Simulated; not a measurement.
**Al2O3 (R-3c): Hf_Al, q = −1**

Aim: the structure, spin and electronic states of Hf_Al in Al2O3 (R-3c) with charge −1. The model is a cell of 80 host atoms with 1 Al taken out and 1 Hf put in.

Program: an electronic-structure code. Level of theory: plane-wave PAW DFT, PBEsol; relaxation and single points of a defect supercell at fixed charge in a uniform background. Results are calculated unless marked as measured.

### Step 1. The starting structure

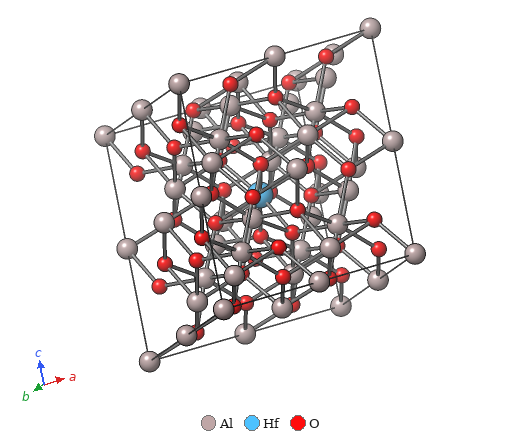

The starting structure, seen slightly off an axis (aluminium light grey, hafnium blue, oxygen red). Bonds to atoms that aren't drawn are left out. Some periodic images of atoms are drawn too.

The cell holds 80 atoms: 31 Al, 1 Hf and 48 O. Cell: a = 10.278 Å, b = 10.278 Å, c = 10.278 Å, α = 55.3°, β = 55.3°, γ = 55.3°. It derives from Al2O3 (space group R-3c). Nearest the centre at fractional (0.426, 0.426, 0.426): Hf2 at 0.00 Å, O49 at 1.86 Å, O20 at 1.86 Å, O26 at 1.86 Å, O47 at 1.97 Å, O25 at 1.97 Å, O18 at 1.97 Å, Al1 at 2.66 Å. The cell carries charge −1.

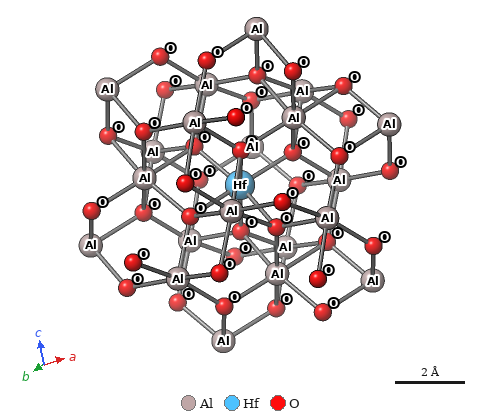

The atoms within 5 Å of the centre.

The host's dielectric constants go in as inputs: (3.29, 3.29, 3.26) for the electrons alone, (9.66, 9.66, 11.75) with the ions, from a response run on this crystal (DFPT, PBEsol) at that run's own cell.

The cell's shortest repeat is 9.5 Å.

### Step 2. Relaxation, PBEsol

Random displacements of about 0.05 Å break the site symmetry at the start, so that the relaxation can reach a distorted minimum if there is one. Forces are taken at one point at (¼, ¼, ¼). The cell holds 1 electron more than the neutral one, with a uniform background that keeps it neutral on the whole.

qm1.relax/input.yaml reads:

```yaml
crystal:
  lattice:
    - [4.77330533, 2.75586912, 8.67524507]
    - [-4.77330533, 2.75586912, 8.67524507]
    - [0.0, -5.51173823, 8.67524507]
  atoms:
    - { symbol: Al, position: [0.3239766, 0.3239766, 0.3239766] }
    - { symbol: Hf, position: [0.4260234, 0.4260234, 0.4260234] }
    - { symbol: Al, position: [0.0739766, 0.0739766, 0.0739766] }
    - { symbol: Al, position: [0.1760234, 0.1760234, 0.1760234] }
    - { symbol: O, position: [0.22208415, 0.02791585, 0.375] }
    - { symbol: O, position: [0.47208415, 0.125, 0.27791585] }
    - { symbol: O, position: [0.02791585, 0.375, 0.22208415] }
    - { symbol: O, position: [0.375, 0.22208415, 0.02791585] }
    - { symbol: O, position: [0.125, 0.27791585, 0.47208415] }
    - { symbol: O, position: [0.27791585, 0.47208415, 0.125] }
    - { symbol: Al, position: [0.3239766, 0.3239766, 0.8239766] }
    - { symbol: Al, position: [0.4260234, 0.4260234, 0.9260234] }
    - { symbol: Al, position: [0.0739766, 0.0739766, 0.5739766] }
    - { symbol: Al, position: [0.1760234, 0.1760234, 0.6760234] }
    - { symbol: O, position: [0.22208415, 0.02791585, 0.875] }
    - { symbol: O, position: [0.47208415, 0.125, 0.77791585] }
    - { symbol: O, position: [0.02791585, 0.375, 0.72208415] }
    - { symbol: O, position: [0.375, 0.22208415, 0.52791585] }
    - { symbol: O, position: [0.125, 0.27791585, 0.97208415] }
    - { symbol: O, position: [0.27791585, 0.47208415, 0.625] }
    - { symbol: Al, position: [0.3239766, 0.8239766, 0.3239766] }
    - { symbol: Al, position: [0.4260234, 0.9260234, 0.4260234] }
    - { symbol: Al, position: [0.0739766, 0.5739766, 0.0739766] }
    - { symbol: Al, position: [0.1760234, 0.6760234, 0.1760234] }
    - { symbol: O, position: [0.22208415, 0.52791585, 0.375] }
    - { symbol: O, position: [0.47208415, 0.625, 0.27791585] }
    - { symbol: O, position: [0.02791585, 0.875, 0.22208415] }
    - { symbol: O, position: [0.375, 0.72208415, 0.02791585] }
    - { symbol: O, position: [0.125, 0.77791585, 0.47208415] }
    - { symbol: O, position: [0.27791585, 0.97208415, 0.125] }
    - { symbol: Al, position: [0.3239766, 0.8239766, 0.8239766] }
    - { symbol: Al, position: [0.4260234, 0.9260234, 0.9260234] }
    - { symbol: Al, position: [0.0739766, 0.5739766, 0.5739766] }
    - { symbol: Al, position: [0.1760234, 0.6760234, 0.6760234] }
    - { symbol: O, position: [0.22208415, 0.52791585, 0.875] }
    - { symbol: O, position: [0.47208415, 0.625, 0.77791585] }
    - { symbol: O, position: [0.02791585, 0.875, 0.72208415] }
    - { symbol: O, position: [0.375, 0.72208415, 0.52791585] }
    - { symbol: O, position: [0.125, 0.77791585, 0.97208415] }
    - { symbol: O, position: [0.27791585, 0.97208415, 0.625] }
    - { symbol: Al, position: [0.8239766, 0.3239766, 0.3239766] }
    - { symbol: Al, position: [0.9260234, 0.4260234, 0.4260234] }
    - { symbol: Al, position: [0.5739766, 0.0739766, 0.0739766] }
    - { symbol: Al, position: [0.6760234, 0.1760234, 0.1760234] }
    - { symbol: O, position: [0.72208415, 0.02791585, 0.375] }
    - { symbol: O, position: [0.97208415, 0.125, 0.27791585] }
    - { symbol: O, position: [0.52791585, 0.375, 0.22208415] }
    - { symbol: O, position: [0.875, 0.22208415, 0.02791585] }
    - { symbol: O, position: [0.625, 0.27791585, 0.47208415] }
    - { symbol: O, position: [0.77791585, 0.47208415, 0.125] }
    - { symbol: Al, position: [0.8239766, 0.3239766, 0.8239766] }
    - { symbol: Al, position: [0.9260234, 0.4260234, 0.9260234] }
    - { symbol: Al, position: [0.5739766, 0.0739766, 0.5739766] }
    - { symbol: Al, position: [0.6760234, 0.1760234, 0.6760234] }
    - { symbol: O, position: [0.72208415, 0.02791585, 0.875] }
    - { symbol: O, position: [0.97208415, 0.125, 0.77791585] }
    - { symbol: O, position: [0.52791585, 0.375, 0.72208415] }
    - { symbol: O, position: [0.875, 0.22208415, 0.52791585] }
    - { symbol: O, position: [0.625, 0.27791585, 0.97208415] }
    - { symbol: O, position: [0.77791585, 0.47208415, 0.625] }
    - { symbol: Al, position: [0.8239766, 0.8239766, 0.3239766] }
    - { symbol: Al, position: [0.9260234, 0.9260234, 0.4260234] }
    - { symbol: Al, position: [0.5739766, 0.5739766, 0.0739766] }
    - { symbol: Al, position: [0.6760234, 0.6760234, 0.1760234] }
    - { symbol: O, position: [0.72208415, 0.52791585, 0.375] }
    - { symbol: O, position: [0.97208415, 0.625, 0.27791585] }
    - { symbol: O, position: [0.52791585, 0.875, 0.22208415] }
    - { symbol: O, position: [0.875, 0.72208415, 0.02791585] }
    - { symbol: O, position: [0.625, 0.77791585, 0.47208415] }
    - { symbol: O, position: [0.77791585, 0.97208415, 0.125] }
    - { symbol: Al, position: [0.8239766, 0.8239766, 0.8239766] }
    - { symbol: Al, position: [0.9260234, 0.9260234, 0.9260234] }
    - { symbol: Al, position: [0.5739766, 0.5739766, 0.5739766] }
    - { symbol: Al, position: [0.6760234, 0.6760234, 0.6760234] }
    - { symbol: O, position: [0.72208415, 0.52791585, 0.875] }
    - { symbol: O, position: [0.97208415, 0.625, 0.77791585] }
    - { symbol: O, position: [0.52791585, 0.875, 0.72208415] }
    - { symbol: O, position: [0.875, 0.72208415, 0.52791585] }
    - { symbol: O, position: [0.625, 0.77791585, 0.97208415] }
    - { symbol: O, position: [0.77791585, 0.97208415, 0.625] }
  host:
    repeats: [2, 2, 2]
    atoms:
      - { symbol: Al, position: [0.6479532, 0.6479532, 0.6479532] }
      - { symbol: Al, position: [0.8520468, 0.8520468, 0.8520468] }
      # ... 8 more atoms of the perfect host
total_charge: -1
basis:
  ecutwfc: 420
  xc_grid: 2
hamiltonian:
  xc: pbesol
  pseudopotentials: { kind: paw, paw: { folder: soft_1 }, xc_functional: pbe }
kpoints:
  mp_grid: { grid: [1, 1, 1], shift: [0.25, 0.25, 0.25] }
scf:
  occupations: { method: fixed }
  max_iter: 100
output:
  forces: true
  charged_corrections:
    epsilon: [3.29, 3.29, 3.26]
    static_epsilon: [9.66, 9.66, 11.75]
    defect_position: [0.426023, 0.426023, 0.426023]
relax:
  f_tol: 0.02
  max_steps: 80
  random_displacement: { amplitude: 0.05, seed: 2021 }
checkpoint:
  write: "../qm1.relax.run"
  compress: false
  write_wavefunctions: true
  write_every: 100000
```

Launch:

```console
> dft run input.yaml --threads 4 --pin off --max-ram 7536MiB --backend cpu --events-out ev --progress --plain --runs-dir out
```

Numbers of over 12 decimals in the logs are rounded to 6 here.

The log of the run:

```text
[... repeated set-up lines and file paths are left out, and long positions are rounded to six places ...]
Engine: dft, aarch64-unknown-linux-gnu
Pseudopotentials: kind: paw
Pseudopotential: Al, paw, valence charge 3, recommended cutoff 420 eV (normal), soft_1/Al.paw
Pseudopotential: Hf, paw, valence charge 26, recommended cutoff 420 eV (normal), soft_1/Hf.paw
Pseudopotential: O, paw, valence charge 6, recommended cutoff 420 eV (normal), soft_1/O.paw
Functional definition: PBEsol
  exchange = pbesol_x
  correlation = pbesol_c
Crystal: 80 atoms, lattice volume = 684.717 Å³
Basis set: ecut = 420 eV, 13355 PW (Γ), exchange–correlation on 144×144×144 points (8 copies of the dense FFT grid, shifted against one another)
Bands: 284, of which v1, the nominal top of the filled ones, is band 204 counted from 1 (203 counted from 0)
Symmetry: 1 space group operations
k-points: 1
Non-local potential: Al, projectors of the file, l = 0: 2, l = 1: 2, l = 2: 1
Non-local potential: Hf, projectors of the file, l = 0: 3, l = 1: 2, l = 2: 2, l = 3: 3
Non-local potential: O, projectors of the file, l = 0: 2, l = 1: 2, l = 2: 1
PAW form: soft (Blöchl's): semilocal exchange-correlation on the pseudo side does not see the compensation charge
PAW frozen core: Al, regenerated for the run's functional, and the local potential with it (the file was generated under x = pbe(κ = 0.804, μ = 0.219515), c = pbe(β = 0.066725))
PAW frozen core: Hf, regenerated for the run's functional, and the local potential with it (the file was generated under x = pbe(κ = 0.804, μ = 0.219515), c = pbe(β = 0.066725))
PAW frozen core: O, regenerated for the run's functional, and the local potential with it (the file was generated under x = pbe(κ = 0.804, μ = 0.219515), c = pbe(β = 0.066725))
PAW one-centre angular grid: Al, 110 points (default); XC on 64 Gauss nodes
PAW one-centre angular grid: Hf, 590 points (default); XC on 64 Gauss nodes
PAW one-centre angular grid: O, 110 points (default); XC on 64 Gauss nodes
Initial density: superposition of atomic densities (chi_scale 0.1, normalization cell, long waves kept (reshape's long-wave potential 0.73 eV rms))
Initial wavefunctions: pseudopotential atomic-orbital guess
Functional: x = pbesol(κ = 0.804, μ = 0.123457), c = pbesol(β = 0.046)
SCF iter   1: F=—  HF=-58950.230336 eV  |F-HF|=—  |Δ(HF+E_count)|=         —  Δρ=1.48e-1  dr2=4.11e2  ethr=3.10e-3  ⟨swp⟩=5.0  Hψ=921  notcnv=0  defer=78
preconditioner: auto → Resta (q_TF=auto, 2.503 Å⁻¹)  ε∞=3.5  [insulator: Δε(μ)=0.057 eV  Ē_g=17.759 eV  n_scr=174 (ndim 8)  ℏωp=27.9 eV  f_vac=0.000  ε∞_Penn≈3.5]
SCF iter   2: F=—  HF=-58896.512837 eV  |F-HF|=—  |Δ(HF+E_count)|=    5.37e1  Δρ=5.48e-2  dr2=2.81e1  ethr=3.10e-3  ⟨swp⟩=4.0  Hψ=725  notcnv=0  defer=75
SCF iter   3: F=—  HF=-58885.577611 eV  |F-HF|=—  |Δ(HF+E_count)|=    1.09e1  Δρ=3.28e-2  dr2=5.88e0  ethr=3.10e-3  ⟨swp⟩=5.0  Hψ=510  notcnv=0  defer=76
SCF iter   4: F=—  HF=-58884.268658 eV  |F-HF|=—  |Δ(HF+E_count)|=    1.31e0  Δρ=1.89e-2  dr2=1.92e0  ethr=1.44e-3  ⟨swp⟩=2.0  Hψ=499  notcnv=0  defer=77
SCF iter   5: F=—  HF=-58883.982503 eV  |F-HF|=—  |Δ(HF+E_count)|=   2.86e-1  Δρ=1.02e-2  dr2=1.76e0  ethr=4.69e-4  ⟨swp⟩=3.0  Hψ=501  notcnv=0  defer=78
SCF iter   6: F=—  HF=-58883.939138 eV  |F-HF|=—  |Δ(HF+E_count)|=   4.34e-2  Δρ=4.51e-3  dr2=2.44e-1  ethr=4.32e-4  ⟨swp⟩=3.0  Hψ=214  notcnv=0  defer=78
SCF iter   7: F=—  HF=-58883.903921 eV  |F-HF|=—  |Δ(HF+E_count)|=   3.52e-2  Δρ=2.54e-3  dr2=8.71e-2  ethr=5.99e-5  ⟨swp⟩=3.0  Hψ=323  notcnv=0  defer=78
SCF iter   8: F=—  HF=-58883.892613 eV  |F-HF|=—  |Δ(HF+E_count)|=   1.13e-2  Δρ=1.21e-3  dr2=2.14e-2  ethr=2.14e-5  ⟨swp⟩=3.0  Hψ=213  notcnv=0  defer=78
SCF iter   9: F=—  HF=-58883.890089 eV  |F-HF|=—  |Δ(HF+E_count)|=   2.52e-3  Δρ=2.79e-4  dr2=9.90e-4  ethr=5.25e-6  ⟨swp⟩=3.0  Hψ=413  notcnv=0  defer=78
SCF iter  10: F=—  HF=-58883.890445 eV  |F-HF|=—  |Δ(HF+E_count)|=   3.57e-4  Δρ=1.08e-4  dr2=1.23e-4  ethr=2.43e-7  ⟨swp⟩=2.0  Hψ=488  notcnv=0  defer=78
SCF iter  11: F=—  HF=-58883.890430 eV  |F-HF|=—  |Δ(HF+E_count)|=   1.55e-5  Δρ=3.99e-5  dr2=1.73e-5  ethr=3.01e-8  ⟨swp⟩=3.0  Hψ=354  notcnv=0  defer=78
SCF iter  12: F=-58883.890427 eV  HF=-58883.890427 eV  |F-HF|=8.79e-7  |Δ(HF+E_count)|=   2.45e-6  Δρ=1.37e-5  dr2=1.25e-6  ethr=2.45e-9  ⟨swp⟩=4.0  Hψ=848  notcnv=0
SCF 1 converged in 12 iterations: F = -58883.890427 eV  dr2 = 1.25e-6
  greatest PAW one-centre occupation: 0.999 electrons in one spin orbital (limit 2), on the Hf atom at site 1 (counted from 0), in its partial waves of l = 0
relax step   1: F+E_penalty+E_count = -58883.89042653 eV  Δ(F+E_penalty+E_count) = +0.000e0 eV  max|allowed force component| = 4.770e0 eV/Å  Δτ_max = 0.0000 Å  (12 SCF iters, dr2 threshold 1.00e-5 eV, accepted)
[... the SCF cycles and remarks between the steps are left out from here to the last step ...]
relax step   2: F+E_penalty+E_count = -58886.37251768 eV  Δ(F+E_penalty+E_count) = -2.482e0 eV  max|allowed force component| = 1.497e0 eV/Å  Δτ_max = 0.1305 Å  (15 SCF iters, dr2 threshold 1.00e-4 eV, accepted)
relax step   3: F+E_penalty+E_count = -58887.47567855 eV  Δ(F+E_penalty+E_count) = -1.103e0 eV  max|allowed force component| = 5.849e-1 eV/Å  Δτ_max = 0.1532 Å  (8 SCF iters, dr2 threshold 1.00e-4 eV, accepted)
relax step   4: F+E_penalty+E_count = -58887.56370956 eV  Δ(F+E_penalty+E_count) = -8.803e-2 eV  max|allowed force component| = 6.166e-1 eV/Å  Δτ_max = 0.0983 Å  (7 SCF iters, dr2 threshold 3.37e-5 eV, accepted)
relax step   5: F+E_penalty+E_count = -58887.66048168 eV  Δ(F+E_penalty+E_count) = -9.677e-2 eV  max|allowed force component| = 5.096e-1 eV/Å  Δτ_max = 0.1230 Å  (6 SCF iters, dr2 threshold 5.80e-5 eV, accepted)
relax step   6: F+E_penalty+E_count = -58887.77598532 eV  Δ(F+E_penalty+E_count) = -1.155e-1 eV  max|allowed force component| = 5.593e-1 eV/Å  Δτ_max = 0.1952 Å  (6 SCF iters, dr2 threshold 1.00e-4 eV, accepted)
relax step   7: F+E_penalty+E_count = -58887.88495159 eV  Δ(F+E_penalty+E_count) = -1.090e-1 eV  max|allowed force component| = 2.758e-1 eV/Å  Δτ_max = 0.2000 Å  (7 SCF iters, dr2 threshold 1.00e-4 eV, accepted)
relax step   8: F+E_penalty+E_count = -58887.89300208 eV  Δ(F+E_penalty+E_count) = -8.050e-3 eV  max|allowed force component| = 7.257e-1 eV/Å  Δτ_max = 0.1950 Å  (6 SCF iters, dr2 threshold 1.85e-5 eV, accepted)
relax step   9: F+E_penalty+E_count = -58887.95238846 eV  Δ(F+E_penalty+E_count) = -5.939e-2 eV  max|allowed force component| = 2.750e-1 eV/Å  Δτ_max = 0.0626 Å  (6 SCF iters, dr2 threshold 1.00e-4 eV, accepted)
relax step  10: F+E_penalty+E_count = -58887.96544948 eV  Δ(F+E_penalty+E_count) = -1.306e-2 eV  max|allowed force component| = 1.486e-1 eV/Å  Δτ_max = 0.0449 Å  (5 SCF iters, dr2 threshold 1.09e-5 eV, accepted)
relax step  11: F+E_penalty+E_count = -58887.97318757 eV  Δ(F+E_penalty+E_count) = -7.738e-3 eV  max|allowed force component| = 2.904e-2 eV/Å  Δτ_max = 0.0189 Å  (5 SCF iters, dr2 threshold 3.17e-6 eV, accepted)
SCF iter   1: F=—  HF=-58887.973139 eV  |F-HF|=—  |Δ(HF+E_count)|=         —  Δρ=1.68e-4  dr2=2.11e-4  ethr=4.41e-7  ⟨swp⟩=4.0  Hψ=551  notcnv=0  defer=78
SCF iter   2: F=—  HF=-58887.973092 eV  |F-HF|=—  |Δ(HF+E_count)|=   4.67e-5  Δρ=7.44e-5  dr2=3.84e-5  ethr=5.16e-8  ⟨swp⟩=2.0  Hψ=493  notcnv=0  defer=76
SCF iter   3: F=—  HF=-58887.973573 eV  |F-HF|=—  |Δ(HF+E_count)|=   4.81e-4  Δρ=2.91e-5  dr2=4.60e-6  ethr=9.42e-9  ⟨swp⟩=2.0  Hψ=412  notcnv=0  defer=76
SCF iter   4: F=—  HF=-58887.973571 eV  |F-HF|=—  |Δ(HF+E_count)|=   1.47e-6  Δρ=9.10e-6  dr2=5.03e-7  ethr=1.13e-9  ⟨swp⟩=2.0  Hψ=412  notcnv=0  defer=76
SCF iter   5: F=-58887.973571 eV  HF=-58887.973571 eV  |F-HF|=8.47e-8  |Δ(HF+E_count)|=   1.31e-7  Δρ=3.74e-6  dr2=9.22e-8  ethr=2.45e-11  ⟨swp⟩=4.0  Hψ=848  notcnv=0
SCF 12 converged in 5 iterations: F = -58887.973571 eV  dr2 = 9.22e-8
relax step  12: F+E_penalty+E_count = -58887.97357114 eV  Δ(F+E_penalty+E_count) = -3.836e-4 eV  max|allowed force component| = 4.842e-3 eV/Å  Δτ_max = 0.0016 Å  (5 SCF iters, accepted)
NSCF: frozen V_eff on 1 k-points
the band table was solved once a step of the walk had ended and its energy, with any forces and stress, was formed, with the checks that follow a solve (1457 applications of the Hamiltonian). They found nothing against the state; [...]
SCF converged after 5 iterations
Free energy (F): -58887.973571 eV
Harris-Foulkes:  -58887.973571 eV  (|F-HF|=8.47e-8)
Internal energy: -58887.973571 eV  (E = F + TS)
E sigma→0 (E₀):  -58887.973571 eV
Fermi energy:    12.616831 eV
--- Per-component energies (eV) ---
  E_band       = 417.797700
  E_kinetic    = 9516.091100
  E_local      = -25208.292080  (includes V_loc(G=0)·N_el)
  E_nonlocal   = 2898.098061
  E_hartree    = 10585.815862
  E_xc         = -4922.802496
  E_vxc        = -5659.718132  (∫ρ·V_xc dr)
  E_paw        = -29309.069066  (= ΣΔE_a)
  E_vpaw       = -2300.042124  (= ΣTr[D̂ρ^β])
  E_aug_tail   = 0.038275  (compensation charges beyond the density's cutoff)
  E_ewald      = -22451.391414
  E_core_change = 3.538187  (= ΣΔE_core)
  E_smearing   = -0.000000  (= −TS)
  E_closure    = -0.000000  (closes the sum)
  E_deformation_potential = -19.028216  (in the stress; not in F)
  Σ components = -58887.973571   (vs F -58887.973571, Δ=0.00e0)
--- Forces (eV/Å), atoms counted from 1 ---
  atom   1  Al    -0.00005881     0.00010302     0.00095189
  atom   2  Hf    -0.00129891    -0.00094241    -0.00240443
  [... 15 atoms left out ...]
  atom  18  O      0.00236858     0.00085016    -0.00257597
  [... 1 atom left out ...]
  atom  20  O     -0.00484229    -0.00174877     0.00119374
  [... 4 atoms left out ...]
  atom  25  O     -0.00002369    -0.00132931    -0.00307962
  atom  26  O      0.00052157     0.00453515    -0.00017124
  [... 20 atoms left out ...]
  atom  47  O     -0.00221162     0.00171208    -0.00225555
  [... 1 atom left out ...]
  atom  49  O      0.00357749    -0.00343430    -0.00031848
  [... 3 atoms left out ...]
  atom  53  Al    -0.00122310    -0.00123653     0.00001914
  [... 9 atoms left out ...]
  atom  63  Al     0.00106201    -0.00029114    -0.00051385
  [... 17 atoms left out ...]
  max |Σ_I F_I| component: 6.56e-5 eV/Å
--- Charged-cell corrections in eV (Makov–Payne, q = -1.000 e, ε = [9.660, 9.660, 11.750]) ---
  F (periodic)     = -58887.973571  (uncorrected; the corrections below are reported, never added to it)
  E_corr1          = +0.228800  (monopole, q²α_M/2ε̄L, of the cell on which ε is isotropic)
  F Makov-Payne    = -58887.744771  (F + E_corr1; no measured alignment; for a localised charge, not one spread in a band: unchecked)
  no potential alignment in this run, which stands beside a crystal: run the host's input off dft write-host-input, and read the two finished runs by dft place-levels (neither reads a slab, a wire or a sheet, whose cell leaves a vacuum)
--- Band table (eV) ---
  k-point 0: bands = ["-50.5641", "-19.8071", "-19.8070", "-19.1604", [... 276 left out ...] "20.9027", "20.9137", "20.9740", "21.0527"]
--- Relaxed structure (12 steps of the walk, 12 accepted, 0 SCFs on fresh bases) ---
  F+E_penalty+E_count = -58887.97357114 eV   max|allowed force component| = 4.842e-3 eV/Å
  atoms:
    - { symbol: Al, position: [0.326216, 0.324905, 0.326393] }
    - { symbol: Hf, position: [0.436632, 0.435308, 0.436794] }
    [... 15 atoms left out ...]
    - { symbol: O, position: [0.379004, 0.211101, 0.532595] }
    [... 1 atom left out ...]
    - { symbol: O, position: [0.249085, 0.467542, 0.654480] }
    [... 4 atoms left out ...]
    - { symbol: O, position: [0.212409, 0.531112, 0.379186] }
    - { symbol: O, position: [0.468864, 0.652998, 0.249260] }
    [... 20 atoms left out ...]
    - { symbol: O, position: [0.532422, 0.377689, 0.212589] }
    [... 1 atom left out ...]
    - { symbol: O, position: [0.654318, 0.247772, 0.469031] }
    [... 3 atoms left out ...]
    - { symbol: Al, position: [0.579565, 0.060706, 0.575515] }
    [... 9 atoms left out ...]
    - { symbol: Al, position: [0.575342, 0.578254, 0.062196] }
    [... 17 atoms left out ...]
```

Elapsed: 93 s, on 4 threads of Arm Neoverse V2, shared host; peak memory 1.5 GiB; 5.7 min of CPU time.

(Continued in part 2 of 2.)

[Logs are printed without paths, hosts, clocks, repeated set-up lines and the standing remarks that a program may print on its own settings, such as how far it seeks lower states.]

[Hosts, paths, dates, database ids (printed as entryN), source tags and the programs' standing remarks are cut or masked in the printed files.]

[A defect's name tells the site on which it was built; relaxed atoms can leave that site.]

[For some hosts the program warned that the k-mesh of the response run may be too coarse for force constants and the static dielectric constant; such warnings are not shown here.]
